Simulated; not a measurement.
# AgBr: what the settings do to the optical spectrum

Aim: to see which settings the spectrum of AgBr depends on, and what each costs. The cell comes from an older database entry, whose edges can differ from later determinations, mostly by under a per cent.

Main program and level: unnamed code; DFT, PBE, plane-wave PAW, default files, scalar-relativistic, independent-particle optical response without local fields.

The database entry behind the starting cell differs from later determinations by our own check (about 0.6 % short of the room-temperature cell), so it need not match the best structure at ambient conditions.

### 1. The starting structure

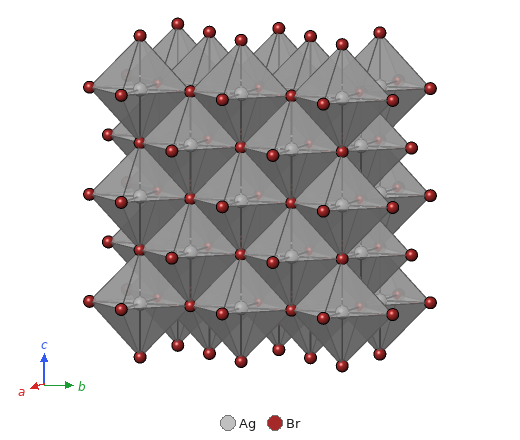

The cell as given, slightly off an axis (silver light grey, bromine red). 1×2×2 cells are drawn. This picture shows the conventional cell, with its axes. Some periodic images of atoms are drawn too.

Coordinates:

```cif
data_structure
_symmetry_space_group_name_H-M 'P 1'
_symmetry_Int_Tables_number 1
_cell_length_a 4.0590
_cell_length_b 4.0590
_cell_length_c 4.0590
_cell_angle_alpha 60.000
_cell_angle_beta 60.000
_cell_angle_gamma 60.000
_cell_volume 47.29
loop_
_atom_site_label
_atom_site_type_symbol
_atom_site_fract_x
_atom_site_fract_y
_atom_site_fract_z
_atom_site_occupancy
Ag1 Ag 0.00000 0.00000 0.00000 1
Br2 Br 0.50000 0.50000 0.50000 1
```

### 2. Spectrum

With the density converged, the vertical transitions are summed over the zone.

The input, input.yaml:

```yaml
crystal:
  lattice:
    - [0.0, 2.87015, 2.87015]
    - [2.87015, 0.0, 2.87015]
    - [2.87015, 2.87015, 0.0]
  atoms:
    - { symbol: Ag, position: [0.0, 0.0, 0.0] }
    - { symbol: Br, position: [0.5, 0.5, 0.5] }
kpoints:
  mp_grid: { grid: [7, 7, 7] }
scf:
  occupations: { method: fixed }
hamiltonian:
  xc: pbe
  pseudopotentials: { kind: paw }
output:
  optics:
    e_range: [0, 40]
    de: 0.05
    sigma: 0.1
    nscf_kmesh: { grid: [9, 9, 9] }
    bands: auto
```

Launch:

```console
$ dft run input.yaml --threads 2 --pin off --max-ram 5120MiB --backend cpu --events-out ev --progress --plain --runs-dir out
```

Numbers of over 12 decimals in the logs are rounded to 6 here.

What it wrote:

```text
[...]
Crystal: 2 atoms, lattice volume = 47.287 Å³
Basis set: ecut = 420 eV, 941 PW (Γ)
Bands: 17, of which v1, the nominal top of the filled ones, is band 13 counted from 1 (12 counted from 0)
[...]
Space group: Fm-3m (ITA 225), of the structure as read, at distance tolerance 3.6e-5 Å
k-points: 20 of 343
[...]
preconditioner: auto → none  [insulator: Δε(μ)=0.743 eV  Ē_g=10.606 eV  n_scr=14 (ndim 8)  ℏωp=22.9 eV  f_vac=0.022  ε∞_Penn≈5.7]
[...]
SCF 1 converged in 7 iterations: F = -10374.348644 eV  dr2 = 1.39e-12
[...]
SCF converged after 7 iterations
Free energy (F): -10374.348644 eV
[...]
Fermi energy:    8.135042 eV
[...]
(head of the table of spectra)
# eps_inf(xx yy zz) = 6.407148 6.407148 6.407148
# eps_inf_bands = all
# eps_inf_summed_bands(xx yy zz) = 6.387957 6.387957 6.387957
# eps_inf_completed(xx yy zz) = 6.407148 6.407148 6.407148
# k_sum = mesh_cells
# eps2_relative_error = 0.0012
# eps_inf_relative_error = 0.0037
# f_sum_n_eff(xx yy zz) = 20.117804 20.117804 20.117804 of n_electrons = 26.000000
# f_sum_n_eff_momentum_only(xx yy zz) = 13.769701 13.769701 13.769701
# n_bands = 60
# n_bands_set_by = photon_energy
# valid_up_to_ev = 48.314896
# evaluated_top_ev = 143.700000
# all_electron_strengths = true
# band_completion = completed
# lanczos_steps = 5
# wanted_up_to_ev = 35.807326
# change_inside_cells = 0.0003 (estimated)
```

Elapsed: 19 s, on 2 threads of Arm Neoverse V2, shared host; peak memory 0.62 GiB; 37 s of CPU time.

Read-outs, printed or worked out from the files:

| Property | Result |
| --- | --- |
| electronic dielectric constant ε∞, mean over x, y and z (by symmetry where fewer were run) | 6.407 |
| absorption onset, first axis (α over 10⁴ cm⁻¹, or the direct gap if that lies higher) | 2.607 eV |
| main peak of Im epsilon, first axis | 4.493 eV |
| photocurrent from vertical transitions in a film 500 nm thick on a perfect mirror (two passes), AM1.5G, no front reflection, all carriers collected | 4.934 mA/cm² |
| least direct gap on the mesh | 2.607 eV |
| bands summed | 60 |
| spectra valid up to | 48.31 eV |
| program's estimate of the k-sum error in Im epsilon | 0.12 % |
| electrons in the f-sum | 20.12 |

The Im ε, any direction has structure finer than the step of the table below, so its rows give means over 2 eV, whole bins alone (the curve runs from 0 to 40 eV). Peaks (eV: height): 4.5: 13.3, 7.8: 5.49.

The Im ε, any direction by photon energy; means over each step:

| photon energy (eV) | Im ε, any direction |
| --- | --- |
| 2 | 0.343 |
| 4 | 7.57 |
| 6 | 4.44 |
| 8 | 4.45 |
| 10 | 3.71 |
| 12 | 2.08 |
| 14 | 1.02 |
| 16 | 1.06 |
| 18 | 1.05 |
| 20 | 0.824 |
| 22 | 0.589 |
| 24 | 0.599 |
| 26 | 0.501 |
| 28 | 0.549 |
| 30 | 0.599 |
| 32 | 0.536 |
| 34 | 0.372 |
| 36 | 0.308 |
| 38 | 0.351 |

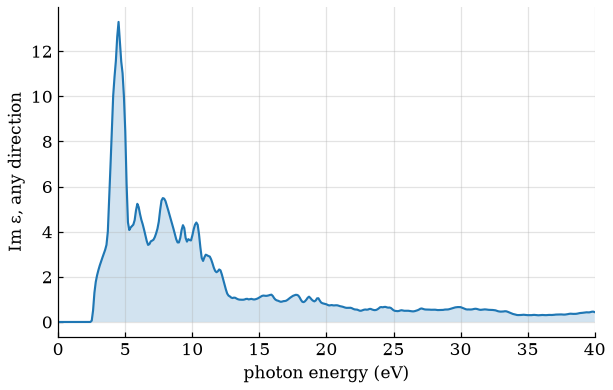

Im ε, any direction, plotted against photon energy.

### 3. Settings drawn wide

A run with unusual but legal settings.

Changes to input.yaml since step 2:

```diff
@@ -12,2 +12,3 @@
   occupations: { method: fixed }
+  mixing: { algorithm: anderson, beta: 0.1 }
 hamiltonian:
```

What it wrote:

```text
[...]
Crystal: 2 atoms, lattice volume = 47.287 Å³
Basis set: ecut = 420 eV, 941 PW (Γ)
Bands: 17, of which v1, the nominal top of the filled ones, is band 13 counted from 1 (12 counted from 0)
[...]
k-points: 20 of 343
[...]
SCF 1 converged in 11 iterations: F = -10374.348644 eV  dr2 = 3.38e-13
[...]
SCF converged after 11 iterations
[...]
Free energy (F): -10374.348644 eV
[...]
Fermi energy:    8.135043 eV
[...]
(head of the table of spectra)
# eps_inf(xx yy zz) = 6.407148 6.407148 6.407148
# eps_inf_bands = all
# eps_inf_summed_bands(xx yy zz) = 6.387958 6.387958 6.387958
# eps_inf_completed(xx yy zz) = 6.407148 6.407148 6.407148
# k_sum = mesh_cells
# eps2_relative_error = 0.0012
# eps_inf_relative_error = 0.0037
# f_sum_n_eff(xx yy zz) = 20.117804 20.117804 20.117804 of n_electrons = 26.000000
# f_sum_n_eff_momentum_only(xx yy zz) = 13.769701 13.769701 13.769701
# n_bands = 60
# n_bands_set_by = photon_energy
# valid_up_to_ev = 48.314896
# evaluated_top_ev = 143.700000
# all_electron_strengths = true
# band_completion = completed
# lanczos_steps = 5
# wanted_up_to_ev = 35.807326
# change_inside_cells = 0.0003 (estimated)
```

Run time: 18 s. Hardware: 2 threads; peak memory 0.62 GiB.

The Im ε has structure finer than the step of the table below, so its rows give means over 2.5 eV, whole bins alone (the curve runs from 0 to 40 eV). Peaks (eV: height): base run 4.50: 13.3, 7.80: 5.49; settings drawn wide 4.50: 13.3, 7.80: 5.49.

The runs together. The Im ε by photon energy; means over each step:

| photon energy (eV) | base run | settings drawn wide |
| --- | --- | --- |
| 2.5 | 1.20 | 1.20 |
| 5.0 | 7.55 | 7.55 |
| 7.5 | 4.33 | 4.33 |
| 10.0 | 3.63 | 3.63 |
| 12.5 | 1.68 | 1.68 |
| 15.0 | 1.08 | 1.08 |
| 17.5 | 1.02 | 1.02 |
| 20.0 | 0.830 | 0.830 |
| 22.5 | 0.568 | 0.568 |
| 25.0 | 0.563 | 0.563 |
| 27.5 | 0.536 | 0.536 |
| 30.0 | 0.593 | 0.593 |
| 32.5 | 0.506 | 0.506 |
| 35.0 | 0.315 | 0.315 |
| 37.5 | 0.335 | 0.335 |

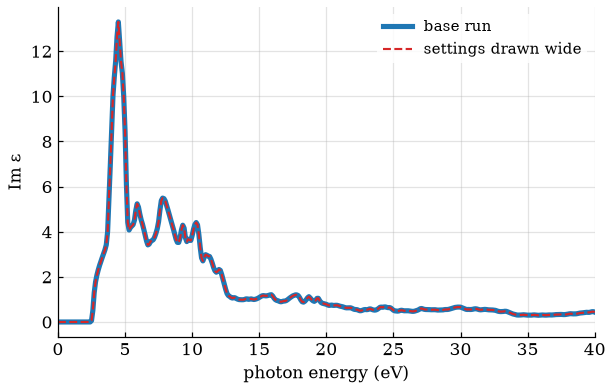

Im ε, plotted against photon energy.

ε∞ stays at 6.41, the least direct gap stays at 2.61 eV, the onset stays at 2.61 eV and the main peak stays at 4.49 eV, at about the same cost.

### 4. A changed input

In this try the input is made faulty on purpose, to show what that does.

Changes to input.yaml since step 3:

```diff
@@ -12,3 +12,3 @@
   occupations: { method: fixed }
-  mixing: { algorithm: anderson, beta: 0.1 }
+  max_iter: 60
 hamiltonian:
@@ -20,3 +20,3 @@
     de: 0.05
-    sigma: 0.1
+    sigma: "0.1 nm"
     nscf_kmesh: { grid: [9, 9, 9] }
```

What it wrote:

```text
Error: YAML parse error: error: line 21 column 12: expected [energy], got [length] (`nm`)
  --> <input>:21:12
   |
19 |     e_range: [0, 40]
20 |     de: 0.05
21 |     sigma: "0.1 nm"
   |            ^ expected [energy], got [length] (`nm`)
22 |     nscf_kmesh: { grid: [9, 9, 9] }
23 |     bands: auto
   |
```

The job ended after 0.01 s (2 threads; peak memory 0.09 GiB).

The run ended with an error.

The program's message: “Error: YAML parse error: error: line 21 column 12: expected [energy], got [length] (`nm`)”

The change that led to it: output.optics.sigma = "0.1 nm".

The cure is to go back to the base run's input.

### 5. Settings drawn wide

The geometry of step 2 again, with the k-mesh and the accuracy preset changed.

input.yaml, the sections that differ from step 4:

```yaml
kpoints:
  mp_grid: { grid: [9, 9, 9] }
scf:
  occupations: { method: fixed }
output:
  optics:
    e_range: [0, 40]
    de: 0.05
    sigma: 0.1
    nscf_kmesh: { grid: [9, 9, 9] }
    bands: auto
accuracy: high
# crystal, hamiltonian: as in step 4
```

What it wrote:

```text
[...]
Crystal: 2 atoms, lattice volume = 47.287 Å³
Basis set: ecut = 420 eV, 941 PW (Γ)
Bands: 17, of which v1, the nominal top of the filled ones, is band 13 counted from 1 (12 counted from 0)
[...]
k-points: 35 of 729
[...]
SCF 1 converged in 7 iterations: F = -10374.348963 eV  dr2 = 7.55e-13
[...]
SCF converged after 7 iterations
Free energy (F): -10374.348963 eV
[...]
Fermi energy:    8.163302 eV
[...]
(head of the table of spectra)
# eps_inf(xx yy zz) = 6.406711 6.406711 6.406711
# eps_inf_bands = all
# eps_inf_summed_bands(xx yy zz) = 6.387519 6.387519 6.387519
# eps_inf_completed(xx yy zz) = 6.406711 6.406711 6.406711
# k_sum = mesh_cells
# eps2_relative_error = 0.0012
# eps_inf_relative_error = 0.0037
# f_sum_n_eff(xx yy zz) = 20.117747 20.117747 20.117747 of n_electrons = 26.000000
# f_sum_n_eff_momentum_only(xx yy zz) = 13.769712 13.769712 13.769712
# n_bands = 60
# n_bands_set_by = photon_energy
# valid_up_to_ev = 48.315028
# evaluated_top_ev = 143.700000
# all_electron_strengths = true
# band_completion = completed
# lanczos_steps = 5
# wanted_up_to_ev = 35.807326
# change_inside_cells = 0.0003 (estimated)
```

Elapsed: 19 s, on 2 threads; peak memory 0.62 GiB; 37 s of CPU time.

Numbers from this step:

- photocurrent from vertical transitions in a film 500 nm thick on a perfect mirror (two passes), AM1.5G, no front reflection, all carriers collected: 4.932 mA/cm²
- spectra valid up to: 48.32 eV

The Im ε has structure finer than the step of the table below, so its rows give means over 2.5 eV, whole bins alone (the curve runs from 0 to 40 eV). Peaks (eV: height): base run 4.50: 13.3, 7.80: 5.49; settings drawn wide 4.50: 13.3, 7.80: 5.49.

The runs together. The Im ε by photon energy; means over each step:

(Unchanged from step 3.)

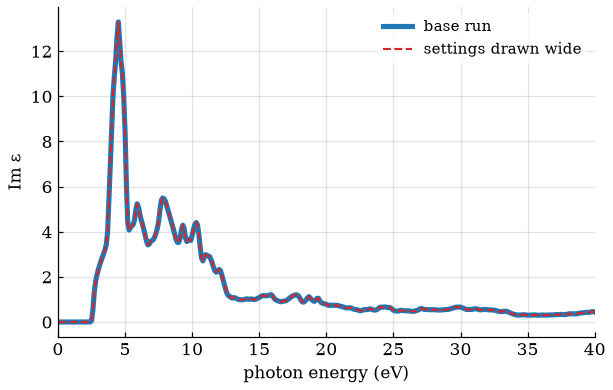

Im ε, plotted against photon energy.

ε∞ stays at 6.41, the least direct gap stays at 2.61 eV, the onset stays at 2.61 eV and the main peak stays at 4.49 eV, at about the same cost.

### 6. Runs side by side

Missteps, static runs and runs along another axis are left out of this table.

Times are for 2 threads of Arm Neoverse V2, shared host. The series side by side:

| no. | run | electronic dielectric constant ε∞, mean over x, y and z (by symmetry where fewer were run) | absorption onset, first axis (α over 10⁴ cm⁻¹, or the direct gap if that lies higher) (eV) | main peak of Im epsilon, first axis (eV) | time | memory (GiB) |
| --- | --- | --- | --- | --- | --- | --- |
| 1 | spectrum | 6.407 | 2.607 | 4.493 | 19 s | 0.62 |
| 2 | settings drawn wide | 6.407 | 2.607 | 4.493 | 18 s | 0.62 |
| 3 | settings drawn wide | 6.407 | 2.607 | 4.493 | 19 s | 0.62 |

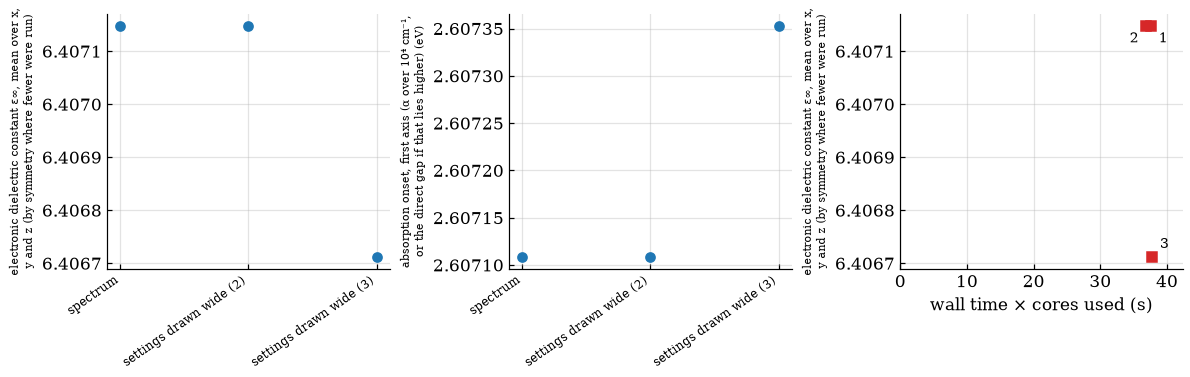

The series as plots; the last panel sets the first result against cost, with the runs numbered as in the table.

### 7. What came out

* electronic dielectric constant ε∞, mean over x, y and z (by symmetry where fewer were run) (independent particles): 6.41
* absorption onset, first axis (α over 10⁴ cm⁻¹, or the direct gap if that lies higher): 2.61 eV
* main peak of Im epsilon, first axis: 4.49 eV
* photocurrent from vertical transitions in a film 500 nm thick on a perfect mirror (two passes), AM1.5G, no front reflection, all carriers collected: 4.93 mA/cm²

What this shows: ε∞ changes by under 1 % in “settings drawn wide” and “settings drawn wide”. Lines 0.1 eV wide carry a tail of absorption under the direct gap, past the threshold already at 2.54 eV. Excitons and phonon-assisted transitions are missing, and so are local fields; PBE gaps are as a rule too small, which pulls the onset down and ε∞ up. In the base run ε includes the program's bounded estimate of what the bands above those summed add.

[Logs are printed without paths, hosts, clocks, repeated set-up lines and the standing remarks that a program may print on its own settings, such as how far it seeks lower states.]

[Hosts, paths, dates, database ids (printed as entryN), source tags and the programs' standing remarks are cut or masked in the printed files.]
